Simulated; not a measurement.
# MgZn3: energies, forces and stress near the listed structure

How do energy, forces, pressure and gap of MgZn3 change under further strains and shifts, swapped elements? Each case is one self-consistent run.

Computed with an electronic-structure code (DFT PBEsol, scalar-relativistic, plane waves, PAW, unless a step's input says otherwise).

## 1. The structure to begin with

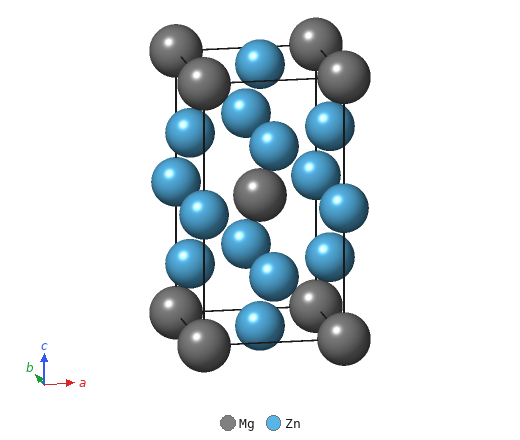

The starting structure, seen slightly off an axis (magnesium grey, zinc blue). Atoms on the faces are drawn again on the opposite ones. The cell drawn here is the conventional one.

Coordinates:

```cif
data_structure
_symmetry_space_group_name_H-M 'P 1'
_symmetry_Int_Tables_number 1
_cell_length_a 4.8564
_cell_length_b 4.8564
_cell_length_c 4.8564
_cell_angle_alpha 129.822
_cell_angle_beta 129.822
_cell_angle_gamma 73.691
_cell_volume 65.92
loop_
_atom_site_label
_atom_site_type_symbol
_atom_site_fract_x
_atom_site_fract_y
_atom_site_fract_z
_atom_site_occupancy
Mg1 Mg 0.00000 0.00000 0.00000 1
Zn1 Zn 0.50000 0.50000 0.00000 1
Zn2 Zn 0.25000 0.75000 0.50000 1
Zn3 Zn 0.75000 0.25000 0.50000 1
```

The structure comes from the Materials Project (structure only).

## 2. A distortion that keeps the symmetry

The change: strain xx, yy, zz, yz, xz, xy = -1.8, -1.8, +4.2, +0.0, +0.0, +0.0 %.

Contents of input.yaml:

```yaml
crystal:
  lattice:
    - [-2.0215784638, 2.0215784638, 4.0484871601]
    - [2.0215784638, -2.0215784638, 4.0484871601]
    - [2.0215784638, 2.0215784638, -4.0484871601]
  atoms:
    - { symbol: Mg, position: [0.0, 0.0, 0.0] }
    - { symbol: Zn, position: [0.5, 0.5, 0.0] }
    - { symbol: Zn, position: [0.25, 0.75, 0.5] }
    - { symbol: Zn, position: [0.75, 0.25, 0.5] }
basis:
  ecutwfc: 420
kpoints:
  mp_grid: { grid: [14, 14, 14] }
hamiltonian:
  xc: pbesol
scf:
  occupations: { method: gaussian, width: 0.1 }
output:
  forces: true
  stress: true
  eigenvalues: true
```

Run with:

```sh
$ dft run input.yaml --threads 1 --pin off --max-ram 1331MiB --backend cpu --events-out ev --progress --plain --runs-dir out
```

The program printed, cut to the lines that bear on the results:

```text
Warning: RAYON_NUM_THREADS=1 ignored (pool sized by the plan → 1); use --threads N
[...]
Pseudopotentials: kind: paw
Pseudopotential: Mg, paw, valence charge 10, recommended cutoff 420 eV (normal), Mg.paw
Pseudopotential: Zn, paw, valence charge 12, recommended cutoff 420 eV (normal), Zn.paw
Functional definition: PBEsol
[...]
Crystal: 4 atoms, lattice volume = 66.181 Å³
Basis set: ecut = 420 eV, 1313 PW (Γ), exchange–correlation on 72×72×72 points (8 copies of the dense FFT grid, shifted against one another)
Bands: 28, of which v1, the nominal top of the filled ones, is band 23 counted from 1 (22 counted from 0)
Symmetry: 16 space group operations
Space group: I4/mmm (ITA 139), of the structure as read, at distance tolerance 4.0e-5 Å
k-points: 244 of 2744
[...]
SCF iter   1: F=—  HF=-11754.797662 eV  |F-HF|=—  |Δ(HF+E_count)|=         —  Δρ=3.24e-3  dr2=3.18e-3  ethr=1.77e-3  ⟨swp⟩=6.1  Hψ=30503  notcnv=0
[...]
SCF iter   9: F=-11754.794163 eV  HF=-11754.794163 eV  |F-HF|=3.37e-8  |Δ(HF+E_count)|=   1.32e-7  Δρ=8.06e-6  dr2=2.64e-8  ethr=2.17e-10  ⟨swp⟩=3.0  Hψ=29271  notcnv=0
[...]
SCF converged after 9 iterations
Free energy (F): -11754.794163 eV
[...]
E sigma→0 (E₀):  -11754.791202 eV
Entropy (-TS):   -0.005922 eV (-1.480 meV/atom)
Fermi energy:    9.416363 eV
[...]
--- Forces (eV/Å), atoms counted from 1 ---
  atom   1  Mg     0.00000000     0.00000000    -0.00000000
  atom   2  Zn     0.00000000     0.00000000     0.00000000
  atom   3  Zn     0.00000000    -0.00000000     0.00000000
  atom   4  Zn     0.00000000     0.00000000     0.00000000
[...]
--- Stress (GPa, compression-positive) ---
       -3.392211      -0.000000       0.000000
       -0.000000      -3.392211      -0.000000
       -0.000000       0.000000      -3.937337
  P = ⅓ Tr σ = -3.5739 GPa (-35.739 kbar)
--- Band table (eV; the first three rows and the last of 244) ---
  k-point 0: bands = ["-66.1926", "-33.1401", "-33.1343", "-33.1343", "-0.0512", "1.6060", "1.6330", "1.7083", "1.8953", "1.8953", "1.9471", "1.9471", "1.9816", "2.1721", "2.3058", "2.3113", "2.4123", "2.4123", "2.4326", "2.6151", "8.6929", "10.4111", "11.0130", "11.0130", "11.8501", [...]
[...]
```

Wall time 64 s (1 thread of an x86-64 CPU, shared host); peak memory 0.61 GiB.

## 3. A distortion that keeps the symmetry

What differs from the listed cell: strain xx, yy, zz, yz, xz, xy = +2.8, +2.8, +8.8, +0.0, +0.0, +0.0 %.

Edit input.yaml of step 2 so:

```diff
@@ -2,5 +2,5 @@
   lattice:
-    - [-2.0215784638, 2.0215784638, 4.0484871601]
-    - [2.0215784638, -2.0215784638, 4.0484871601]
-    - [2.0215784638, 2.0215784638, -4.0484871601]
+    - [-2.1163447807, 2.1163447807, 4.2273386438]
+    - [2.1163447807, -2.1163447807, 4.2273386438]
+    - [2.1163447807, 2.1163447807, -4.2273386438]
   atoms:
```

Run with:

```sh
$ dft run input.yaml --threads 1 --pin off --max-ram 1331MiB --backend cpu --events-out ev --progress --plain --runs-dir out
```

The program printed, cut to the lines that bear on the results:

```text
Warning: RAYON_NUM_THREADS=1 ignored (pool sized by the plan → 1); use --threads N
[...]
[... 4 set-up lines as earlier in the session ...]
[...]
Crystal: 4 atoms, lattice volume = 75.736 Å³
Basis set: ecut = 420 eV, 1471 PW (Γ), exchange–correlation on 72×72×72 points (8 copies of the dense FFT grid, shifted against one another)
Bands: 28, of which v1, the nominal top of the filled ones, is band 23 counted from 1 (22 counted from 0)
[... 1 set-up line as earlier in the session ...]
Space group: I4/mmm (ITA 139), of the structure as read, at distance tolerance 4.2e-5 Å
k-points: 244 of 2744
[...]
SCF iter   1: F=—  HF=-11754.423649 eV  |F-HF|=—  |Δ(HF+E_count)|=         —  Δρ=2.45e-3  dr2=2.48e-3  ethr=1.77e-3  ⟨swp⟩=6.4  Hψ=29950  notcnv=0
[...]
SCF iter   9: F=-11754.419919 eV  HF=-11754.419919 eV  |F-HF|=4.91e-8  |Δ(HF+E_count)|=   5.58e-8  Δρ=1.04e-5  dr2=4.37e-8  ethr=2.17e-10  ⟨swp⟩=3.0  Hψ=26273  notcnv=0
[...]
SCF converged after 9 iterations
Free energy (F): -11754.419919 eV
[...]
E sigma→0 (E₀):  -11754.416891 eV
Entropy (-TS):   -0.006057 eV (-1.514 meV/atom)
Fermi energy:    7.775138 eV
[...]
--- Forces (eV/Å), atoms counted from 1 ---
  atom   1  Mg     0.00000000     0.00000000     0.00000000
  atom   2  Zn     0.00000000     0.00000000     0.00000000
  atom   3  Zn    -0.00000000     0.00000000    -0.00000000
  atom   4  Zn     0.00000000     0.00000000     0.00000000
[...]
--- Stress (GPa, compression-positive) ---
       -8.228969      -0.000000       0.000000
       -0.000000      -8.228969       0.000000
        0.000000      -0.000000      -8.291349
  P = ⅓ Tr σ = -8.2498 GPa (-82.498 kbar)
--- Band table (eV; the first three rows and the last of 244) ---
[... band rows left out ...]
[...]
```

Wall time 74 s (1 thread of an x86-64 CPU, shared host); peak memory 0.65 GiB.

## 4. One element swapped, cell strained: Zn → Mn, first probe

Against the listed cell: Mn takes all sites of Zn, and lengths are scaled by 1.060 as a first guess of the size; strain xx, yy, zz, yz, xz, xy = +1.8, +1.8, +7.8, +0.0, +0.0, +0.0 %.

Contents of input.yaml:

```yaml
crystal:
  lattice:
    - [-2.223158638, 2.223158638, 4.4430011018]
    - [2.223158638, -2.223158638, 4.4430011018]
    - [2.223158638, 2.223158638, -4.4430011018]
  atoms:
    - { symbol: Mg, position: [0.0, 0.0, 0.0] }
    - { symbol: Mn, position: [0.5, 0.5, 0.0], spin: 4.0 }
    - { symbol: Mn, position: [0.25, 0.75, 0.5], spin: 4.0 }
    - { symbol: Mn, position: [0.75, 0.25, 0.5], spin: 4.0 }
basis:
  ecutwfc: 420
kpoints:
  mp_grid: { grid: [6, 6, 6] }
hamiltonian:
  xc: pbesol
scf:
  occupations: { method: gaussian, width: 0.1 }
  lower_state_search: "off"
output:
  forces: true
  stress: true
  eigenvalues: true
  populations: true
magnetization:
  spin_polarized: true
```

Run with:

```sh
$ dft run input.yaml --threads 1 --pin off --max-ram 1331MiB --backend cpu --events-out ev --progress --plain --runs-dir out
```

The program printed, cut to the lines that bear on the results:

```text
[...]
SCF converged after 11 iterations
Magnetization: 12.0286 μB (33.5143 up, 21.4857 down)
Absolute magnetization: 12.5417 μB (∫|ρ↑−ρ↓|, with the PAW one-centre terms)
Spin contamination: 0.3706 ħ² per cell (⟨S²⟩ above its minimum at these occupations)
Per-site moments (μB) at R_I (Å): [(-0.14164152132053556, 1.2964251593804939), (4.02799475976916, 1.2964251593804939), (4.024339625782254, 1.2964251593804939), (4.024339625782253, 1.2964251593804939)]
Free energy (F): -13514.046418 eV
[...]
E sigma→0 (E₀):  -13514.027724 eV
Entropy (-TS):   -0.037388 eV (-9.347 meV/atom)
Fermi energy:    8.015178 eV
[...]
--- Forces (eV/Å), atoms counted from 1 ---
  atom   1  Mg    -0.00000000     0.00000000     0.00000000
  atom   2  Mn    -0.00000000     0.00000000     0.00000000
  atom   3  Mn     0.00000000     0.00000000     0.00000000
  atom   4  Mn     0.00000000     0.00000000     0.00000000
[...]
--- Stress (GPa, compression-positive) ---
      -13.737652       0.000000       0.000000
        0.000000     -13.737652       0.000000
        0.000000       0.000000     -13.787911
  P = ⅓ Tr σ = -13.7544 GPa (-137.544 kbar)
--- Band table (eV; the first three rows and the last of 60) ---
[...]
--- Löwdin populations: 4 sites ---
  site symbol       q [e]    m [muB]
     0     Mg      9.1697    -0.1070
     1     Mn     14.8331     4.1565
     2     Mn     14.8344     4.1342
     3     Mn     14.8344     4.1342
  spilling = 0.024154 (of n_electrons = 55.000000)
```

Wall time 33 s (1 thread of an x86-64 CPU, shared host); peak memory 0.49 GiB.

Per atom:

```tsv
atom	moment in the atom's sphere (μB)	Löwdin electrons
Mg1	-0.14	9.17
Mn2	4.03	14.83
Mn3	4.02	14.83
Mn4	4.02	14.83
```

The Löwdin counts miss 1.33 of the 55 electrons, which the atomic orbitals do not span, so they are no charges.

## 5. Substitution of an element, cell strained: Zn → Mn

Contents of input.yaml:

```yaml
crystal:
  lattice:
    - [-2.223158638, 2.223158638, 4.4430011018]
    - [2.223158638, -2.223158638, 4.4430011018]
    - [2.223158638, 2.223158638, -4.4430011018]
  atoms:
    - { symbol: Mg, position: [0.0, 0.0, 0.0], spin: -0.16 }
    - { symbol: Mn, position: [0.5, 0.5, 0.0], spin: 4.43 }
    - { symbol: Mn, position: [0.25, 0.75, 0.5], spin: 4.43 }
    - { symbol: Mn, position: [0.75, 0.25, 0.5], spin: 4.43 }
basis:
  ecutwfc: 420
kpoints:
  mp_grid: { grid: [14, 14, 14] }
hamiltonian:
  xc: pbesol
scf:
  occupations: { method: gaussian, width: 0.1 }
output:
  forces: true
  stress: true
  eigenvalues: true
  populations: true
magnetization:
  spin_polarized: true
```

Run with:

```sh
$ dft run input.yaml --threads 1 --pin off --max-ram 1331MiB --backend cpu --events-out ev --progress --plain --runs-dir out
```

The program printed:

```text
Warning: RAYON_NUM_THREADS=1 ignored (pool sized by the plan → 1); use --threads N
Engine: dft, x86_64-unknown-linux-gnu
[... 2 set-up lines as earlier in the session ...]
Pseudopotential: Mn, paw, valence charge 15, recommended cutoff 420 eV (normal), Mn.paw
[... 1 set-up line as earlier in the session ...]
  exchange = pbesol_x
  correlation = pbesol_c
Crystal: 4 atoms, lattice volume = 87.837 Å³
Basis set: ecut = 420 eV, 1679 PW (Γ), exchange–correlation on 80×80×80 points (8 copies of the dense FFT grid, shifted against one another)
Bands: 42, of which v1, the nominal top of the filled ones, is band 28 counted from 1 (27 counted from 0)
[... 1 set-up line as earlier in the session ...]
Space group: I4/mmm (ITA 139), of the structure as read, at distance tolerance 4.4e-5 Å
Magnetic group: BNS 139.531 (UNI 1191), of the structure as read, at distance tolerance 4.4e-5 Å
k-points: 244 of 2744
Non-local potential: Mg, projectors of the file, l = 0: 3, l = 1: 2, l = 2: 1
Non-local potential: Mn, projectors of the file, l = 0: 3, l = 1: 2, l = 2: 3, l = 3: 1
PAW form: soft (Blöchl's): semilocal exchange-correlation on the pseudo side does not see the compensation charge
PAW frozen core: Mg, regenerated for the run's functional, and the local potential with it (the file was generated under x = pbe(κ = 0.804, μ = 0.2195149727645171), c = pbe(β = 0.06672455060314922))
PAW frozen core: Mn, regenerated for the run's functional, and the local potential with it (the file was generated under x = pbe(κ = 0.804, μ = 0.2195149727645171), c = pbe(β = 0.06672455060314922))
PAW one-centre angular grid: Mg, 110 points (default); XC on 64 Gauss nodes
PAW one-centre angular grid: Mn, 590 points (default); XC on 64 Gauss nodes
Initial density: superposition of atomic densities (chi_scale 0.1, normalization cell)
Starting moments: Σ|m| = 13.45 μB on 4 of 4 sites
Initial wavefunctions: pseudopotential atomic-orbital guess
Functional: x = pbesol(κ = 0.804, μ = 0.12345679012345678), c = pbesol(β = 0.046)
iter 1 solved again at ethr=6.46e-4 eV; its pass at ethr=3.10e-3 eV (dr2=3.55e-1 eV) is discarded
SCF iter   1: F=—  HF=-13513.323703 eV  |F-HF|=—  |Δ(HF+E_count)|=         —  Δρ=1.48e-2 (↑1.07e-2 ↓1.48e-2)  dr2=3.55e-1  dr2_m=6.50e-2  M=12.579 μB ∫|m|=12.838 μB  β_m=0.30  ethr=6.46e-4  ⟨swp⟩=1.1  Hψ=96801  notcnv=0
Mixer restart at iter 1: flushing history
preconditioner: auto → Kerker (q_TF=auto, 2.524 Å⁻¹)  [metal: Δε(μ)=0.001 eV  Ē_g=6.067 eV  σ=0.100 eV  W_gap=0.01  n_scr=22 (ndim 8)  ℏωp=19.0 eV  f_vac=0.000  D(μ)=5.98/eV (n_scr^D=68)]
spin=Collinear: Kerker preconditioning applied to the charge; magnetization (m = ρ↑ − ρ↓) channel mixes plain (no charge-response kernel on spin).
SCF iter   2: F=—  HF=-13513.653084 eV  |F-HF|=—  |Δ(HF+E_count)|=   3.29e-1  Δρ=1.22e-2 (↑7.51e-3 ↓1.22e-2)  dr2=2.71e-1  dr2_m=3.90e-2  M=12.483 μB ∫|m|=12.778 μB  β_m=0.65  ethr=6.45e-4  ⟨swp⟩=2.0  Hψ=27172  notcnv=0
SCF iter   3: F=—  HF=-13514.086313 eV  |F-HF|=—  |Δ(HF+E_count)|=   4.33e-1  Δρ=4.54e-3 (↑2.89e-3 ↓4.54e-3)  dr2=6.92e-2  dr2_m=5.99e-3  M=12.159 μB ∫|m|=12.589 μB  β_m=0.82  ethr=4.92e-4  ⟨swp⟩=3.0  Hψ=36933  notcnv=0  defer=1
SCF iter   4: F=—  HF=-13514.053610 eV  |F-HF|=—  |Δ(HF+E_count)|=   3.27e-2  Δρ=4.10e-3 (↑4.10e-3 ↓3.83e-3)  dr2=3.54e-2  dr2_m=3.74e-4  M=12.114 μB ∫|m|=12.586 μB  β_m=0.73  ethr=1.26e-4  ⟨swp⟩=2.0  Hψ=34533  notcnv=0  defer=1870
SCF iter   5: F=—  HF=-13514.063644 eV  |F-HF|=—  |Δ(HF+E_count)|=   1.00e-2  Δρ=1.44e-3 (↑7.65e-4 ↓1.44e-3)  dr2=1.97e-3  dr2_m=7.35e-4  M=12.163 μB ∫|m|=12.625 μB  β_m=0.86  ethr=6.43e-5  ⟨swp⟩=2.4  Hψ=33427  notcnv=0  defer=1937
SCF iter   6: F=—  HF=-13514.064237 eV  |F-HF|=—  |Δ(HF+E_count)|=   5.93e-4  Δρ=3.88e-4 (↑2.88e-4 ↓3.88e-4)  dr2=4.77e-4  dr2_m=2.69e-5  M=12.182 μB ∫|m|=12.645 μB  β_m=0.93  ethr=3.59e-6  ⟨swp⟩=2.0  Hψ=25542  notcnv=0  defer=1937
Error: SIGTERM received: cancelled by the caller after 6 completed SCF iterations
```

Wall time 2.1 min (1 thread of an x86-64 CPU, shared host).

The run hit its time limit, so its numbers aren't used.

## 6. Results

| step | case | energy (meV/atom) | pressure (GPa) | largest force (eV/Å) | gap on the mesh (eV) |
| --- | --- | --- | --- | --- | --- |
| 2 | a distortion that keeps the symmetry | +0.0 | -3.6 | 0.00 | 0.00 |
| 3 | a distortion that keeps the symmetry | +93.6 | -8.2 | 0.00 | 0.00 |
| 5 | substitution of an element, cell strained: Zn → Mn | timeout |  |  |  |

Energies are counted from step 2, with the smearing taken to zero. A gap of 0.00 means none on the mesh at this level.

The distorted cells of the listed formula and level show no gap on the mesh.
